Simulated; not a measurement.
**ThTi2O6 (C2/m) (72 atoms): geometry optimisation**

How does ThTi2O6 (C2/m) (72 atoms) relax, and what do bonds, charges and levels look like afterwards?

Program: an electronic-structure code. Level of theory: Kohn-Sham DFT, PBE, norm-conserving pseudopotentials, plane waves. Results are calculated unless marked as measured.

## 1. Starting point

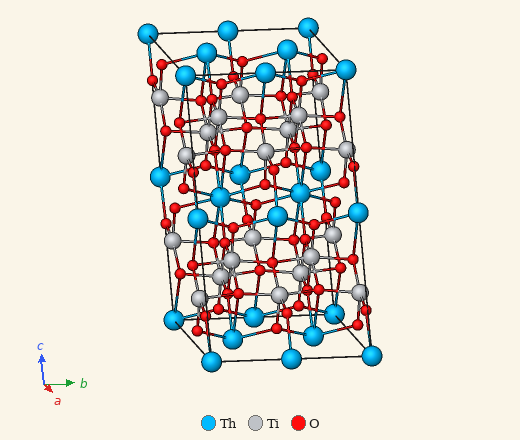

The starting structure, seen slightly off an axis (thorium blue, titanium light grey, oxygen red). Some periodic images of atoms are drawn too.

The cell holds 72 atoms: 8 Th, 16 Ti and 48 O. Its edges and angles: a = 9.822 Å, b = 7.648 Å, c = 14.072 Å, α = 90.0°, β = 118.8°, γ = 90.0°. It derives from ThTi2O6 (C2/m), repeated 1×2×2. ThTi2O6, space group C2/m, structure from the Crystallography Open Database, 1 x 2 x 2 conventional cells; every coordinate displaced by a Gaussian of 0.02 Å.

Before any run, some limits are plain. Sampling is at Γ alone, for a cell whose shortest periodic width is 8 Å. No spin–orbit coupling is included, so levels derived from the heavy atoms are approximate.

## 2. Single point at the start

A single point comes first, to see the forces before anything moves.

Contents of input.yaml:

```yaml
crystal:
  lattice:
    - [9.822, 0.0, 0.0]
    - [0.0, 7.648, 0.0]
    - [-6.78784, 0.0, 12.32665]
  atoms:
    - { symbol: Th, position: [0.99931, 0.00106, 0.99998] }
    - { symbol: Th, position: [0.49982, 0.25036, 0.00113] }
    - { symbol: Ti, position: [0.81807, 0.00042, 0.19456] }
    - { symbol: Ti, position: [0.17416, 0.00078, 0.30264] }
    [... 62 atom lines left out ...]
    - { symbol: O, position: [0.47617, 0.74781, 0.65692] }
    - { symbol: O, position: [0.52678, 0.75042, 0.84117] }
    - { symbol: O, position: [0.66256, 0.50428, 0.56046] }
    - { symbol: O, position: [0.33738, 0.50058, 0.94235] }
    - { symbol: O, position: [0.16086, 0.7517, 0.55864] }
    - { symbol: O, position: [0.83968, 0.7531, 0.94316] }
kpoints:
  mp_grid: { grid: [1, 1, 1] }
hamiltonian:
  xc: pbe
  pseudopotentials: { kind: nc, accuracy: standard }
scf:
  occupations: { method: fixed }
output:
  forces: true
```

Started as:

```
$ dft run input.yaml --threads 8 --pin off --max-ram 15872MiB --backend cpu --events-out ev --progress --plain --runs-dir out
```

Run time: 19 s. Hardware: 8 threads of Intel Xeon at 2.60GHz (Ice Lake), shared host; peak memory 4.3 GiB; 2.1 min of CPU time.

The run gave:

* free energy: -85337.7958 eV
* free energy per atom: -1185.2472 eV/atom
* SCF cycles: 13
* r.m.s. force component: 0.9361 eV/Å
* longest force: 2.644 eV/Å
* Fermi energy: 9.467 eV

The r.m.s. force component of 0.94 eV/Å sets the starting point.

Neighbours are counted within 2.64 Å (O-Ti), 3.18 Å (O-Th).

Length of the force by element and coordination:

| element | coordination | atoms | mean length of the force (eV/Å) | spread | least | most |
| --- | --- | --- | --- | --- | --- | --- |
| O | all | 48 | 1.65 | 0.350 | 0.844 | 2.28 |
| O | 3 | 32 | 1.56 | 0.382 | 0.844 | 2.28 |
| O | 4 | 16 | 1.84 | 0.157 | 1.58 | 2.21 |
| Th | all | 8 | 0.616 | 0.233 | 0.187 | 0.973 |
| Ti | all | 16 | 1.67 | 0.521 | 0.776 | 2.64 |

## 3. Relaxation

With the cell held, the atoms are moved downhill towards a nearby minimum.

input.yaml: that of step 2 with these lines changed.

```diff
@@ -16 +16,4 @@
   forces: true
+relax:
+  f_tol: 0.03
+  max_steps: 60
```

Wall time 71 s (8 threads); peak memory 4.3 GiB; 8.5 min of CPU time.

Relaxation path:

| step | energy less that of the first step (eV) | largest force component (eV/Å) |
| --- | --- | --- |
| 1 | 0.0000 | 2.2289 |
| 2 | -3.3229 | 1.4927 |
| 3 | -3.7994 | 1.3420 |
| 4 | -4.2633 | 0.1379 |
| 5 | -4.2723 | 0.0184 |
| 6 | -4.2723 | 0.0184 |

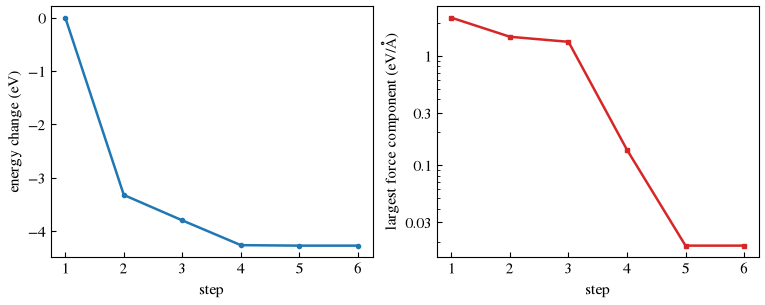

Energy and largest force along the relaxation.

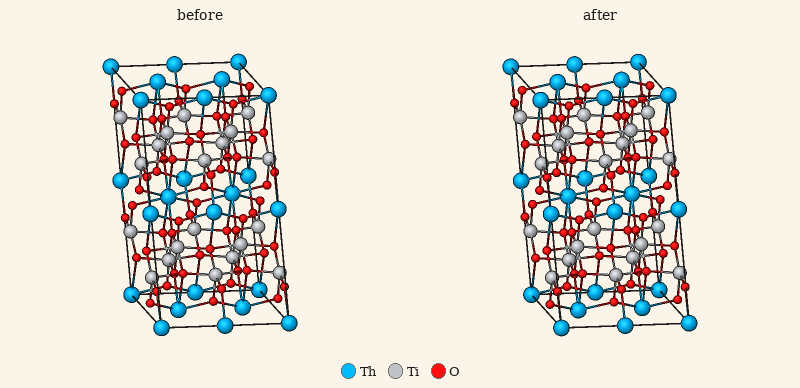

Before and after, at one scale.

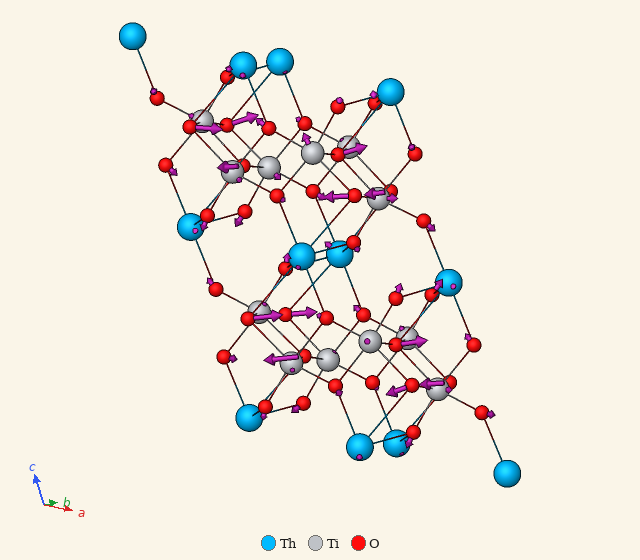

Displacements in the relaxation, exaggerated; the longest in the cell stands for 0.25 Å. Drawn is a slice 4 Å thick, seen at a slant to the ac plane.

The atoms that moved most (Å):

| atom | dx | dy | dz | length |
| --- | --- | --- | --- | --- |
| O9 | -0.236 | -0.016 | -0.073 | 0.248 |
| O44 | 0.199 | 0.010 | 0.063 | 0.209 |
| O26 | 0.176 | -0.002 | 0.096 | 0.201 |
| O62 | 0.198 | -0.002 | 0.026 | 0.200 |
| O45 | -0.176 | 0.000 | -0.087 | 0.196 |
| O10 | 0.184 | -0.006 | 0.064 | 0.195 |
| O8 | 0.177 | 0.018 | 0.051 | 0.185 |
| O7 | -0.178 | 0.007 | -0.048 | 0.184 |

The relaxation changed the energy by -59.3 meV/atom, and atoms moved by 0.10 Å r.m.s., 0.25 Å at most.

## 4. Structure statistics after relaxation

Bonds before and after, by the cutoffs listed below:

| pair | bonds before | bonds after | mean before (Å) | mean after (Å) | spread before (Å) | spread after (Å) |
| --- | --- | --- | --- | --- | --- | --- |
| O-Ti | 96 | 96 | 1.966 | 1.976 | 0.132 | 0.094 |
| O-Th | 64 | 64 | 2.507 | 2.451 | 0.263 | 0.213 |

Density 6.08 g/cm³, 12.86 Å³ an atom.

g(r), total and by pair (bins of 0.2 Å):

| r (Å) | total | O-O | O-Ti | O-Th | Ti-Ti | Ti-Th | Th-Th |
| --- | --- | --- | --- | --- | --- | --- | --- |
| 1.80 | 1.29 | 0.00 | 4.37 | 0.00 | 0.00 | 0.00 | 0.00 |
| 2.00 | 1.70 | 0.00 | 5.72 | 0.00 | 0.00 | 0.00 | 0.00 |
| 2.20 | 0.51 | 0.00 | 1.70 | 0.00 | 0.00 | 0.00 | 0.00 |
| 2.40 | 1.45 | 0.42 | 0.00 | 8.50 | 0.00 | 0.00 | 0.00 |
| 2.60 | 1.48 | 3.33 | 0.00 | 0.00 | 0.00 | 0.00 | 0.00 |
| 2.80 | 0.58 | 0.67 | 0.00 | 1.93 | 0.00 | 0.00 | 0.00 |
| 3.00 | 1.14 | 2.28 | 0.00 | 0.00 | 2.52 | 0.00 | 0.00 |
| 3.20 | 0.89 | 1.50 | 0.00 | 0.00 | 4.57 | 0.00 | 0.00 |
| 3.40 | 0.59 | 1.32 | 0.00 | 0.00 | 0.00 | 0.00 | 0.00 |
| 3.60 | 0.69 | 0.00 | 1.14 | 0.00 | 0.00 | 7.20 | 0.00 |
| 3.80 | 1.32 | 1.39 | 0.00 | 1.08 | 3.15 | 6.29 | 6.30 |
| 4.00 | 1.22 | 0.83 | 2.90 | 0.00 | 0.00 | 0.00 | 0.00 |
| 4.20 | 0.77 | 0.00 | 1.70 | 1.76 | 0.00 | 0.00 | 0.00 |
| 4.40 | 1.29 | 0.78 | 2.43 | 1.53 | 0.00 | 0.00 | 0.00 |
| 4.60 | 0.91 | 1.32 | 0.36 | 1.50 | 0.00 | 0.00 | 0.00 |
| 4.80 | 1.42 | 0.50 | 1.99 | 3.42 | 1.94 | 0.00 | 0.00 |
| 5.00 | 0.62 | 0.98 | 0.62 | 0.00 | 0.00 | 0.00 | 0.00 |
| 5.20 | 1.23 | 2.03 | 0.29 | 0.00 | 3.31 | 0.00 | 6.60 |
| 5.40 | 1.62 | 1.90 | 0.26 | 2.11 | 1.62 | 6.27 | 0.00 |
| 5.60 | 0.18 | 0.24 | 0.00 | 0.51 | 0.00 | 0.00 | 0.00 |
| 5.80 | 0.74 | 0.46 | 1.37 | 0.89 | 0.00 | 0.00 | 0.00 |
| 6.00 | 1.11 | 1.44 | 0.86 | 1.25 | 0.62 | 0.00 | 0.00 |
| 6.20 | 0.98 | 0.86 | 1.01 | 0.80 | 1.17 | 2.38 | 0.00 |
| 6.40 | 0.86 | 0.95 | 1.12 | 0.00 | 0.00 | 2.19 | 0.00 |
| 6.60 | 1.04 | 1.28 | 1.05 | 0.00 | 2.10 | 0.00 | 4.20 |
| 6.80 | 1.04 | 0.77 | 1.00 | 2.01 | 0.00 | 2.04 | 0.00 |
| 7.00 | 1.19 | 0.95 | 1.73 | 1.23 | 0.94 | 0.00 | 1.86 |
| 7.20 | 0.98 | 0.17 | 1.77 | 1.79 | 1.34 | 0.90 | 0.00 |

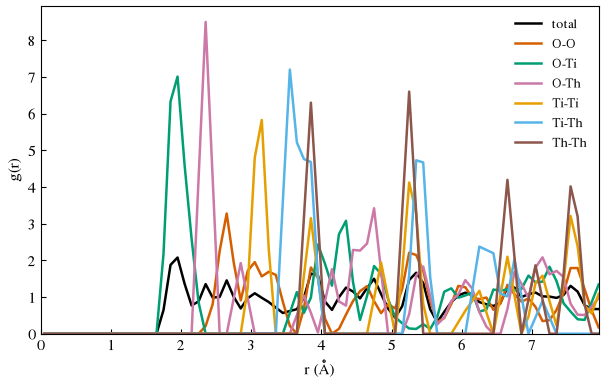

Pair distribution functions, lightly smoothed.

Bonds by pair of elements; cutoffs follow the first minimum of g(r), held within bounds set by covalent radii, and pairs that aren't listed don't count as bonded:

| pair A-B | cutoff (Å) | bonds | mean length (Å) | spread (Å) | shortest (Å) | B about A | A about B |
| --- | --- | --- | --- | --- | --- | --- | --- |
| O-Ti | 2.64 | 96 | 1.98 | 0.094 | 1.85 | 2 | 6 |
| O-Th | 3.18 | 64 | 2.45 | 0.213 | 2.31 | 1.33 | 8 |

How many atoms have how many bonded neighbours:

| element | mean | 3 | 4 | 6 | 8 |
| --- | --- | --- | --- | --- | --- |
| O | 3.33 | 32 | 16 | 0 | 0 |
| Th | 8 | 0 | 0 | 0 | 8 |
| Ti | 6 | 0 | 0 | 16 | 0 |

Bond angles, per cent of each kind in bins of 5°:

| angle (°) | O-Ti-O | O-Th-O | Th-O-Ti | Ti-O-Ti | Th-O-Th |
| --- | --- | --- | --- | --- | --- |
| 60–65 | 0.0 | 21.4 | 0.0 | 0.0 | 0.0 |
| 65–70 | 0.0 | 0.0 | 0.0 | 0.0 | 0.0 |
| 70–75 | 0.0 | 7.1 | 0.0 | 0.0 | 0.0 |
| 75–80 | 22.5 | 0.0 | 0.0 | 0.0 | 0.0 |
| 80–85 | 4.2 | 0.0 | 0.0 | 0.0 | 0.0 |
| 85–90 | 13.3 | 14.3 | 0.0 | 0.0 | 0.0 |
| 90–95 | 12.9 | 14.3 | 0.0 | 0.0 | 0.0 |
| 95–100 | 7.1 | 0.0 | 42.9 | 0.0 | 0.0 |
| 100–105 | 13.3 | 0.0 | 0.0 | 75.0 | 0.0 |
| 105–110 | 6.7 | 7.1 | 0.0 | 0.0 | 100.0 |
| 110–115 | 0.0 | 0.0 | 0.0 | 0.0 | 0.0 |
| 115–120 | 0.0 | 21.4 | 42.9 | 0.0 | 0.0 |
| 120–125 | 0.0 | 0.0 | 0.0 | 0.0 | 0.0 |
| 125–130 | 0.0 | 0.0 | 0.0 | 0.0 | 0.0 |
| 130–135 | 0.0 | 0.0 | 0.0 | 0.0 | 0.0 |
| 135–140 | 0.0 | 0.0 | 14.3 | 0.0 | 0.0 |
| 140–145 | 0.0 | 0.0 | 0.0 | 0.0 | 0.0 |
| 145–150 | 0.0 | 0.0 | 0.0 | 0.0 | 0.0 |
| 150–155 | 6.7 | 0.0 | 0.0 | 25.0 | 0.0 |
| 155–160 | 6.7 | 0.0 | 0.0 | 0.0 | 0.0 |
| 160–165 | 0.0 | 0.0 | 0.0 | 0.0 | 0.0 |
| 165–170 | 0.0 | 0.0 | 0.0 | 0.0 | 0.0 |
| 170–175 | 6.7 | 0.0 | 0.0 | 0.0 | 0.0 |
| 175–180 | 0.0 | 14.3 | 0.0 | 0.0 | 0.0 |

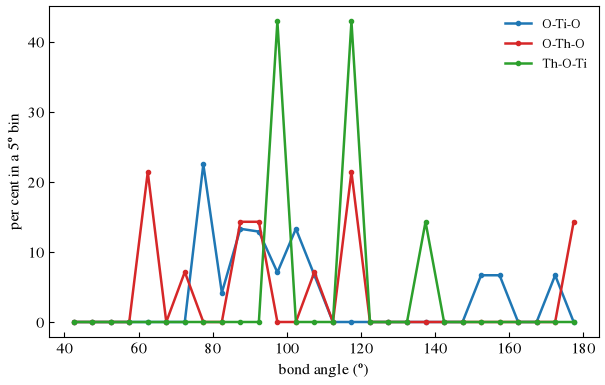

Distributions of the most common bond angles.

Bond angles (no mean is given where the spread exceeds 20°):

| angle | count | mean (°) | spread (°) |
| --- | --- | --- | --- |
| O-Ti-O | 240 | - | - |
| O-Th-O | 224 | - | - |
| Th-O-Ti | 112 | 111 | 14.8 |
| Ti-O-Ti | 64 | - | - |
| Th-O-Th | 16 | 110 | 0 |

Bond length by coordination (bonds to H left out):

| element | coordination | atoms | mean bond length (Å) |
| --- | --- | --- | --- |
| O | 3 | 32 | 2.13 |
| O | 4 | 16 | 2.22 |

First main peaks of g(r), for some of the pairs, lie near 2.64 Å (O-O), 1.97 Å (O-Ti), 2.33 Å (O-Th), 3.12 Å (Ti-Ti), 3.58 Å (Ti-Th) and 3.83 Å (Th-Th). By these cutoffs 67 % of O atoms have 3, all Th atoms have 8 and all Ti atoms have 6 bonded neighbours.

## 5. Single point at the relaxed geometry

One more single point at the end of the walk gives the fuller output and checks the residual forces.

Contents of input.yaml:

```yaml
crystal:
  lattice:
    - [9.822, 0.0, 0.0]
    - [0.0, 7.648, 0.0]
    - [-6.78784, 0.0, 12.32665]
  atoms:
    - { symbol: Th, position: [0.99948, 7.0e-05, 0.99971] }
    - { symbol: Th, position: [0.5003, 0.24998, 0.99998] }
    - { symbol: Ti, position: [0.82291, 0.99982, 0.19512] }
    - { symbol: Ti, position: [0.17656, 0.00018, 0.30443] }
    [... 62 atom lines left out ...]
    - { symbol: O, position: [0.47772, 0.75022, 0.65581] }
    - { symbol: O, position: [0.52172, 0.74983, 0.84369] }
    - { symbol: O, position: [0.65614, 0.50023, 0.55309] }
    - { symbol: O, position: [0.34337, 0.49971, 0.94635] }
    - { symbol: O, position: [0.1563, 0.74988, 0.55303] }
    - { symbol: O, position: [0.84316, 0.7501, 0.94638] }
kpoints:
  mp_grid: { grid: [1, 1, 1] }
hamiltonian:
  xc: pbe
  pseudopotentials: { kind: nc, accuracy: standard }
scf:
  occupations: { method: fixed }
output:
  forces: true
  stress: true
  populations: true
  dos:
    method: { smearing: { sigma: 0.08 } }
    de: 0.1
    projected: { site_lists: { O: [O], Th: [Th], Ti: [Ti] } }
  eigenvalues: true
  write_density: true
  write_potential: true
  volumetric_format: npy
```

It took 36 s on 8 threads; peak memory 4.5 GiB; 4.2 min of CPU time.

Numbers from this run:

```yaml
free_energy: -85342.0681 eV
free_energy_per_atom: -1185.3065 eV/atom
scf_cycles: 14
pressure: 2.43 GPa
r_m_s_force_component: 0.00497 eV/Å
longest_force: 0.02069 eV/Å
fermi_energy: 9.298 eV
spacing_of_highest_filled_and_lowest_empty_level: 3.133 eV
spilling_of_the_projection: 0.002452
```

Löwdin charges by element and coordination (they lack the spilled electrons, 0.022 e an atom on average):

| element | coordination | atoms | mean charge (e) | spread | least | most |
| --- | --- | --- | --- | --- | --- | --- |
| O | all | 48 | -0.621 | 0.0527 | -0.691 | -0.563 |
| O | 3 | 32 | -0.586 | 0.0229 | -0.609 | -0.563 |
| O | 4 | 16 | -0.691 | 2.0e-4 | -0.691 | -0.690 |
| Th | all | 8 | 1.20 | 0 | 1.20 | 1.20 |
| Ti | all | 16 | 1.36 | 1.0e-4 | 1.36 | 1.36 |

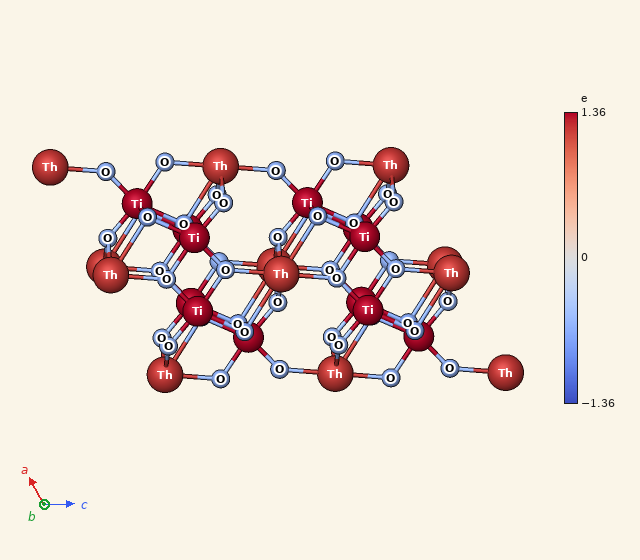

Atoms coloured by Löwdin charge. Drawn is a slice 4 Å thick, seen along the normal of the ac plane.

States in the cell by windows of 1 eV, zero at the Fermi level; the larger projections on atomic orbitals stand beside the total:

| from (eV) | to (eV) | total | O p | Ti d | O s | Th p |
| --- | --- | --- | --- | --- | --- | --- |
| -18 | -17 | 25.3 | 0.3 | 0.7 | 15.3 | 6.4 |
| -17 | -16 | 37.2 | 0.2 | 1.9 | 29.1 | 1.2 |
| -16 | -15 | 25.9 | 0.1 | 1.2 | 21.7 | 0.3 |
| -15 | -14 | 16.0 | 1.2 | 0.1 | 0.8 | 13.9 |
| -14 | -13 | 9.3 | 0.7 | 0.2 | 2.1 | 6.0 |
| -13 | -12 | 17.9 | 0.7 | 0.3 | 5.4 | 11.2 |
| -12 | -11 | 4.8 | 0.3 | 0.1 | 1.7 | 2.6 |
| -11 | -5 | 0.0 | 0.0 | 0.0 | 0.0 | 0.0 |
| -5 | -4 | 12.0 | 8.6 | 1.9 | 0.1 | 0.0 |
| -4 | -3 | 73.8 | 53.1 | 12.7 | 0.4 | 0.2 |
| -3 | -2 | 50.2 | 36.6 | 8.4 | 0.4 | 0.8 |
| -2 | -1 | 72.6 | 59.9 | 6.3 | 0.5 | 0.8 |
| -1 | 0 | 76.6 | 68.1 | 2.7 | 0.3 | 1.3 |
| 0 | 1 | 2.7 | 2.4 | 0.0 | 0.0 | 0.1 |
| 1 | 3 | 0.0 | 0.0 | 0.0 | 0.0 | 0.0 |
| 3 | 4 | 40.5 | 3.9 | 34.2 | 0.2 | 0.0 |
| 4 | 5 | 55.5 | 9.4 | 41.5 | 0.3 | 0.0 |

The curve was stored every 0.10 eV, coarse against its broadening of 0.08 eV, so these counts are rough.

With fixed occupations the program's Fermi level is the highest filled level; weight inside the gap is the broadening of levels at its edges.

Between -26 and -18 eV lie 8 more states.

The stored curve holds about 432 of the 656 electrons; the rest, give or take the few that broadening carries across the Fermi level, lie in deeper levels below its range.

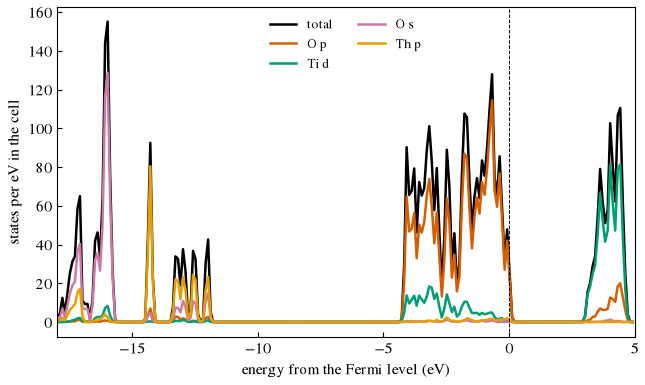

Total and projected density of states, with the broadening of the input.

The levels nearest the highest filled one (over half full), pooled over k-points and spins:

| level less the highest filled one (eV) | occupation |
| --- | --- |
| -0.262 | 2 |
| -0.154 | 2 |
| -0.0986 | 2 |
| -0.0548 | 2 |
| -0.0545 | 2 |
| 0 | 2 |
| 3.13 | 0 |
| 3.23 | 0 |
| 3.34 | 0 |
| 3.38 | 0 |
| 3.44 | 0 |
| 3.51 | 0 |

Mean Löwdin charges: O -0.62, Th +1.20, Ti +1.36 e. The largest share in the top eV of filled states is O p (89 % of the projected weight), and in the lowest eV of empty states Ti d (83 % of the projected weight).

## 6. Summary of results

```
energy change in the relaxation                  : -59.34 meV/atom
r.m.s. displacement                              : 0.101 Å
largest displacement                             : 0.248 Å
free energy per atom                             : -1185.3065 eV/atom
density                                          : 6.08 g/cm³
pressure                                         : 2.43 GPa
r.m.s. force component                           : 0.00497 eV/Å
gap (highest filled to lowest empty level) : 3.133 eV
wall time of the 3 DFT runs                      : 2.1 min
```

**Reading.** Relaxation lowers the energy by 59.3 meV/atom and moves atoms by 0.10 Å r.m.s.; the r.m.s. force component goes from 0.94 to 0.0050 eV/Å. By the final cutoffs no bond was broken or made. First to last step the energy falls by 4.272 eV; the largest move, 0.25 Å, is that of O9. The O-Th bonds change most in mean length: from 2.507 Å (spread 0.263) to 2.451 Å (spread 0.213). With the cutoffs above, 67 % of O atoms have 3, all Th atoms have 8 and all Ti atoms have 6 bonded neighbours. The highest filled and lowest empty levels differ by 3.13 eV at Γ alone; the mesh holds the band edges only if they fold onto it, so the gap at this level can be narrower or closed.

What to keep in mind: The stress is far from hydrostatic: its diagonal is 4.3, 0.7, 2.4 GPa, compression counted positive. The pressure of 2.4 GPa shows the cell to be compressed for this functional.

[Logs are printed without paths, hosts, clocks, repeated set-up lines and the standing remarks that a program may print on its own settings, such as how far it seeks lower states.]

[Hosts, paths, dates, database ids (printed as entryN), source tags and the programs' standing remarks are cut or masked in the printed files.]
